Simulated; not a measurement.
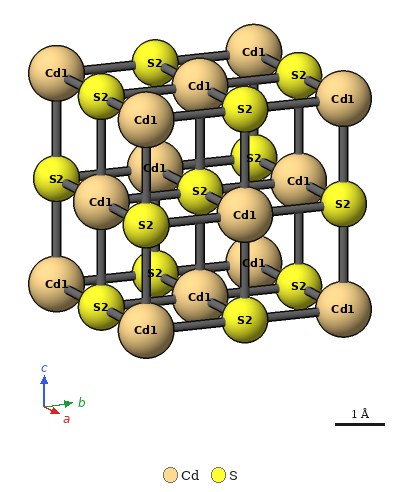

Figure 1. The structure as given in the input (ball-and-stick view of the cell 4 times as large as that of the calculation, set on its symmetry axes, seen slightly off an axis; atoms are numbered from 1 in the order of the input). Near neighbours in the crystal (not all of them lie inside the picture): Cd has 6 S at 2.26 Å; S has 6 Cd at 2.26 Å.

# Single-point calculation of CdS

System: CdS (2 atoms in the cell).
Method: DFT, r2SCAN, plane waves, PAW, no spin polarisation.

The structure derives from a Materials Project entry. Figures and captions count atoms from 1; the log counts them from 0 in places.

## Input
```yaml
crystal:
  lattice:
    - [0.0, 2.2557913724, 2.2557913724]
    - [2.2557913724, 0.0, 2.2557913724]
    - [2.2557913724, 2.2557913724, 0.0]
  atoms:
    - { symbol: Cd, position: [0.0, 0.0, 0.0] }
    - { symbol: S, position: [0.5, 0.5, 0.5] }
kpoints:
  mp_grid: { grid: [7, 7, 7] }
  band_path:
    path:
      - [0.0, 0.0, 0.0]
      - [0.5, 0.0, 0.5]
      - [0.625, 0.25, 0.625]
      - [0.375, 0.375, 0.75]
      - [0.0, 0.0, 0.0]
      - [0.5, 0.5, 0.5]
      - [0.5, 0.25, 0.75]
      - [0.5, 0.0, 0.5]
    npoints: 6
scf:
  occupations: { method: fermi_dirac, width: 0.03 }
hamiltonian:
  xc: r2scan
  pseudopotentials: { kind: paw }
output:
  forces: true
  stress: true
  eigenvalues: true
  efg: { contact_densities: true }
  populations: true
  write_density: true
  write_potential: true
  elf: true
  volumetric_format: npy
```

Run on 1 thread of Arm Neoverse V2, 24 GiB of memory available, shared host.

Command:
```bash
dft run input.yaml --threads 1 --pin off --max-ram 2048MiB --backend cpu --events-out ev --progress --plain --runs-dir out
```

## What the program printed
```
Cd: output.efg is read without spin–orbit coupling, which moves field gradients at and beside such atoms by some per cent and up to a factor of two; PAW files take it under magnetization.noncollinear and magnetization.spin_orbit
Engine: dft, aarch64-unknown-linux-gnu
Pseudopotentials: kind: paw
Pseudopotential: Cd, paw, valence charge 20, recommended cutoff 500 eV (meta_gga), Cd.paw
Pseudopotential: S, paw, valence charge 6, recommended cutoff 500 eV (meta_gga), S.paw
Functional definition: r2SCAN
  parameter k0 = 0.174
  parameter k1 = 0.065
  parameter a1 = 4.9479
  exchange = r2scan_x(k0 = k0, k1 = k1, a1 = a1)
  correlation = r2scan_c
Crystal: 2 atoms, lattice volume = 22.958 Å³
Basis set: ecut = 500 eV, 561 PW (Γ), exchange–correlation on 96×96×96 points (64 copies of the dense FFT grid, shifted against one another)
Bands: 17, of which v1, the nominal top of the filled ones, is band 13 counted from 1 (12 counted from 0)
Symmetry: 48 space group operations
Space group: Fm-3m (ITA 225), of the structure as read, at distance tolerance 2.8e-5 Å
k-points: 20 of 343
Non-local potential: Cd, projectors of the file, l = 0: 3, l = 1: 2, l = 2: 2, l = 3: 1
Non-local potential: S, projectors of the file, l = 0: 2, l = 1: 2, l = 2: 2
PAW form: soft (Blöchl's): semilocal exchange-correlation on the pseudo side does not see the compensation charge
PAW frozen core: Cd, regenerated for the run's functional (the file was generated under x = pbe(κ = 0.804, μ = 0.2195149727645171), c = pbe(β = 0.06672455060314922))
PAW frozen core: S, regenerated for the run's functional (the file was generated under x = pbe(κ = 0.804, μ = 0.2195149727645171), c = pbe(β = 0.06672455060314922))
PAW one-centre angular grid: Cd, 590 points (default); XC on 160 Gauss nodes
PAW one-centre angular grid: S, 302 points (default); XC on 160 Gauss nodes
Initial density: superposition of atomic densities (neutral atoms: chi_scale 0, normalization atom), corrected by the library's trained network
Initial wavefunctions: pseudopotential atomic-orbital guess
Functional: x = r2scan, c = r2scan; τ floored in thin density (d = 2e-4 eV/Å³)
SCF iter   1: F=—  HF=-9169.777055 eV  |F-HF|=—  |Δ(HF+E_count)|=         —  Δρ=8.38e-3  dr2=6.61e-3  dr2_τ=7.57e-2  ethr=1.77e-3  ⟨swp⟩=5.5  Hψ=1734  notcnv=0
preconditioner: auto → none  [insulator: Δε(μ)=0.259 eV  Ē_g=16.878 eV  σ=0.030 eV  W_gap=0.96  n_scr=14 (ndim 8)  ℏωp=32.9 eV  f_vac=0.000  D(μ)=0.07/eV (n_scr^D=0)  ε∞_Penn≈4.8]
SCF iter   2: F=—  HF=-9169.884039 eV  |F-HF|=—  |Δ(HF+E_count)|=   1.07e-1  Δρ=5.69e-3  dr2=3.70e-3  dr2_τ=2.76e-4  ethr=2.54e-5  ⟨swp⟩=2.7  Hψ=788  notcnv=0
SCF iter   3: F=—  HF=-9169.888704 eV  |F-HF|=—  |Δ(HF+E_count)|=   4.66e-3  Δρ=3.27e-3  dr2=2.04e-3  dr2_τ=6.70e-5  ethr=1.42e-5  ⟨swp⟩=2.0  Hψ=680  notcnv=0
SCF iter   4: F=—  HF=-9169.888332 eV  |F-HF|=—  |Δ(HF+E_count)|=   3.72e-4  Δρ=1.49e-3  dr2=4.62e-4  dr2_τ=8.63e-6  ethr=7.83e-6  ⟨swp⟩=2.2  Hψ=519  notcnv=0
SCF iter   5: F=—  HF=-9169.888278 eV  |F-HF|=—  |Δ(HF+E_count)|=   5.34e-5  Δρ=3.32e-4  dr2=2.21e-5  dr2_τ=1.60e-6  ethr=1.78e-6  ⟨swp⟩=2.1  Hψ=514  notcnv=0
SCF iter   6: F=—  HF=-9169.888272 eV  |F-HF|=—  |Δ(HF+E_count)|=   6.28e-6  Δρ=2.35e-5  dr2=7.85e-8  dr2_τ=7.12e-9  ethr=3.85e-10  ⟨swp⟩=7.7  Hψ=2528  notcnv=0
SCF iter   7: F=-9169.888272 eV  HF=-9169.888272 eV  |F-HF|=3.02e-9  |Δ(HF+E_count)|=   2.57e-8  Δρ=1.51e-5  dr2=4.20e-8  dr2_τ=1.69e-9  ethr=3.02e-10  ⟨swp⟩=5.0  Hψ=1865  notcnv=0
SCF 1 converged in 7 iterations: F = -9169.888272 eV  dr2 = 4.20e-8
  greatest PAW one-centre occupation: 1.002 electrons in one spin orbital (limit 2), on the Cd atom at site 0 (counted from 0), in its partial waves of l = 1
```

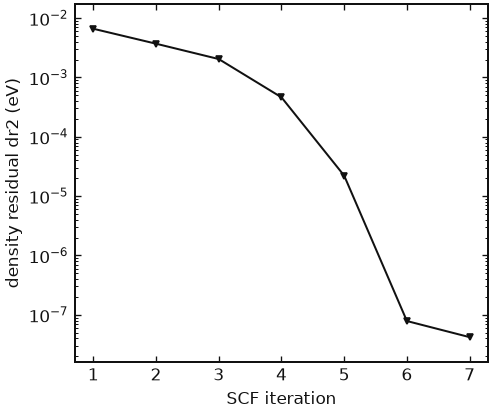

Figure 2. Convergence of the self-consistent field: density residual dr2 against the SCF iteration. The residual falls at every step.

```
NSCF: frozen V_eff on 43 k-points
SCF converged after 7 iterations
Free energy (F): -9169.888272 eV
Harris-Foulkes:  -9169.888272 eV  (|F-HF|=3.02e-9)
Internal energy: -9169.888185 eV  (E = F + TS)
E sigma→0 (E₀):  -9169.888228 eV
Entropy (-TS):   -0.000087 eV (-0.044 meV/atom)
Fermi energy:    23.274448 eV
--- Per-component energies (eV) ---
  E_band       = -192.837650
  E_kinetic    = 642.122950
  E_local      = -2562.961754  (includes V_loc(G=0)·N_el)
  E_nonlocal   = 65.806643
  E_hartree    = 1281.299775
  E_xc         = -271.835453
  E_vxc        = -356.759528  (∫ρ·V_xc dr)
  E_paw        = -4716.163106  (= ΣΔE_a)
  E_vpaw       = -565.701749  (= ΣTr[D̂ρ^β])
  E_aug_tail   = 0.000007  (compensation charges beyond the density's cutoff)
  E_vtau       = 22.058737  (kinetic-family band-sum trace: ∫τ·v_τ [+ j·A + Jᵃ·Aᵃ] dr)
  E_ewald      = -3607.482709
  E_core_change = -0.674537  (= ΣΔE_core)
  E_smearing   = -0.000087  (= −TS)
  E_closure    = 0.000000  (closes the sum)
  Σ components = -9169.888272   (vs F -9169.888272, Δ=0.00e0)
--- Forces (eV/Å), atoms counted from 1 ---
  atom   1  Cd    -0.00000000     0.00000000    -0.00000000
  atom   2  S      0.00000000    -0.00000000    -0.00000000
  max |Σ_I F_I| component: 9.20e-31 eV/Å
--- Stress (GPa, compression-positive) ---
      170.952755      -0.000000       0.000000
       -0.000000     170.952755       0.000000
        0.000000       0.000000     170.952755
  P = ⅓ Tr σ = 170.9528 GPa (1709.528 kbar)
--- PAW observables at the nuclei: V_zz in 10²¹ V/m², potentials from the cell's mean, atoms counted from 1 ---
  atom   1  Cd V_zz =    +0.000000   η = 0.0000   by run symmetry: forbidden
            electrostatic potential = -7719.346785 V   contact ρ = 1035246.550842 e/Å³
  atom   2  S  V_zz =    -0.000000   η = 0.0000   by run symmetry: forbidden
            electrostatic potential = -1649.964867 V   contact ρ = 19734.967215 e/Å³
--- Band table (eV; the first three rows and the last of 20) ---
  k-point 0: bands = ["-83.8724", "-44.0803", "-44.0803", "-44.0803", "3.1861", "11.7555", "11.7555", "11.7555", "11.7598", "11.7598", "20.0458", "20.0458", "20.0458", "28.6973", "32.2847", "32.2847", "32.2847"]
  k-point 1: bands = ["-83.8719", "-44.0873", "-44.0813", "-44.0813", "3.5994", "11.4705", "11.4705", "11.5905", "11.9223", "11.9223", "18.6932", "20.6046", "20.6046", "29.2099", "30.9556", "31.9721", "31.9721"]
  k-point 2: bands = ["-83.8709", "-44.1031", "-44.0836", "-44.0836", "4.7497", "10.9113", "10.9113", "10.9880", "12.3183", "12.3183", "16.4776", "21.8744", "21.8744", "26.9755", "30.0289", "30.0289", "34.0142"]
  k-point 19: bands = ["-83.8692", "-44.1057", "-44.1040", "-44.0930", "5.8432", "10.8446", "11.1954", "11.4192", "12.8981", "14.3231", "15.6801", "16.3142", "18.3938", "27.6289", "30.1962", "31.3053", "32.4565"]
--- Löwdin populations: 2 sites ---
  site symbol       q [e]
     0     Cd     18.5880
     1      S      7.1549
  spilling = 0.009888 (of n_electrons = 26.000000)
```

## File populations.tsv
```
# site	symbol	l	j	q
# orbitals = lowdin
# n_electrons = 26.000000
# spilling = 0.009888
0	Cd	0_4S	-	1.988073
0	Cd	0_5S	-	0.687696
0	Cd	1_4P	-	5.997823
0	Cd	2_4D	-	9.914441
1	S	0_3S	-	1.797207
1	S	1_3P	-	5.357663
```

## File rho_z.tsv
```
# z_ang	rho[e/angstrom^3]
# format = dft-planar-average/11
# lattice	0.000000000	2.255791372	2.255791372
# lattice	2.255791372	0.000000000	2.255791372
# lattice	2.255791372	2.255791372	0.000000000
# sites	2
# site	48	0.000000000	0.000000000	0.000000000
# site	16	2.255791372	2.255791372	2.255791372
0.000000	2.435788e0
0.132924	2.334486e0
0.265848	2.060290e0
0.398771	1.689250e0
0.531695	1.312013e0
0.664619	1.000372e0
0.797543	7.870592e-1
0.930466	6.650986e-1
1.063390	6.039437e-1
1.196314	5.716199e-1
1.329238	5.496519e-1
1.462162	5.343043e-1
1.595085	5.285571e-1
1.728009	5.343043e-1
1.860933	5.496519e-1
1.993857	5.716199e-1
2.126781	6.039437e-1
2.259704	6.650986e-1
2.392628	7.870592e-1
2.525552	1.000372e0
2.658476	1.312013e0
2.791399	1.689250e0
2.924323	2.060290e0
3.057247	2.334486e0
```

## File v_z.tsv
```
# z_ang	v_es[eV]	v_tot[eV]
# format = dft-planar-average/11
# xc	r2scan
# density_cutoff_ev	2000
# datasets	Cd=:simpson_from_first_knot:soft:shift=0	S=:simpson_from_first_knot:soft:shift=0
# lattice	0.000000000	2.255791372	2.255791372
# lattice	2.255791372	0.000000000	2.255791372
# lattice	2.255791372	2.255791372	0.000000000
# sites	2
# site	48	0.000000000	0.000000000	0.000000000
# site	16	2.255791372	2.255791372	2.255791372
0.000000	1.182337e1	-3.094966e0
0.132924	1.192521e1	-2.977007e0
0.265848	1.218948e1	-2.695824e0
0.398771	1.251727e1	-2.276223e0
0.531695	1.273980e1	-1.827236e0
0.664619	1.268050e1	-1.649614e0
0.797543	1.234811e1	-1.771017e0
0.930466	1.195866e1	-1.965390e0
1.063390	1.175388e1	-2.043484e0
1.196314	1.178126e1	-1.990351e0
1.329238	1.188383e1	-1.977239e0
1.462162	1.193531e1	-2.048154e0
1.595085	1.194760e1	-2.084169e0
1.728009	1.193531e1	-2.048154e0
1.860933	1.188383e1	-1.977239e0
1.993857	1.178126e1	-1.990351e0
2.126781	1.175388e1	-2.043484e0
2.259704	1.195866e1	-1.965390e0
2.392628	1.234811e1	-1.771017e0
2.525552	1.268050e1	-1.649614e0
2.658476	1.273980e1	-1.827236e0
2.791399	1.251727e1	-2.276223e0
2.924323	1.218948e1	-2.695824e0
3.057247	1.192521e1	-2.977007e0
```

## Summary

| quantity | value |
| --- | --- |
| outcome | converged |
| space group (tolerance 0.01 Å) | Fm-3m (225) |
| electrons treated | 26 |
| free energy | −9169.8883 eV |
| Fermi energy | 23.274 eV |
| pressure | 170.95 GPa |
| largest force (length of the vector) | under 0.001 eV/Å |
| wall time | 3.8 s |
| peak memory | 0.37 GiB |

## Notes

Settings chosen away from the usual ones: kpoints.mp_grid.grid = [7, 7, 7]. These settings are looser than, or depart from, a standard set-up, so the numbers are not reference values for this system. Warnings of the run: the field gradients leave out spin–orbit coupling.
